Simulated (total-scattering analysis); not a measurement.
# Partial pair functions of liquid Cu₈₂Si₁₈

Liquid Cu₈₂Si₁₈ at 1530 K, in a periodic box of 900 atoms; classical molecular dynamics, MEAM Al-Si-Mg-Cu-Fe potential (Jelinek et al., Phys. Rev. B 85, 245102 (2012)). The density is 6.33 g/cm³. All curves are averages over 8.0 ps. How it was made: 900 atoms placed at random at 6.74 g/cm³, melted at 2280 K for 8 ps, cooled at 200 K/ps. Whether it lies above its melting point isn't tested.

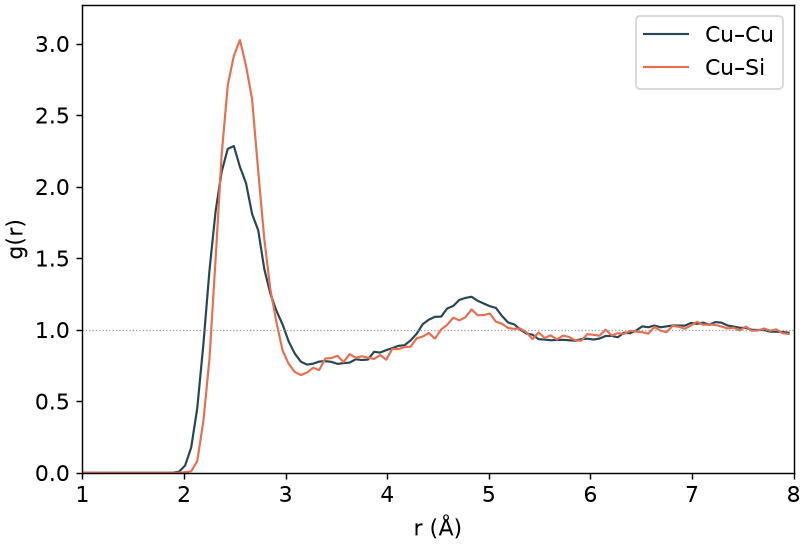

The Cu–Cu curve has its first peak at 2.46 Å and its first minimum at 3.28 Å. Counting up to there gives 7.99 Cu atoms around each Cu. g(r) doesn't fall to zero there (it stays at 0.77), so the count depends somewhat on where the shell is taken to end. At larger r the curves settle towards 1, since the order is only local. Si–Si is left out. Where g is still large at the end of a shell, the count depends much on where that end is set.

| pair a–b | first peak (Å) | end of the first shell (Å) | g there | b around a | a around b |
| --- | --- | --- | --- | --- | --- |
| Cu–Cu | 2.46 | 3.28 | 0.77 | 7.99 | 7.99 |
| Cu–Si | 2.54 | 3.16 | 0.70 | 1.75 | 7.87 |

Unless a measurement is named, the values are calculated.

Measured cost: 2.6 min on 1 thread of Arm Neoverse V1, shared host (LAMMPS, dynamics of 13452 steps in all, Cu184Si41, 900 atoms).
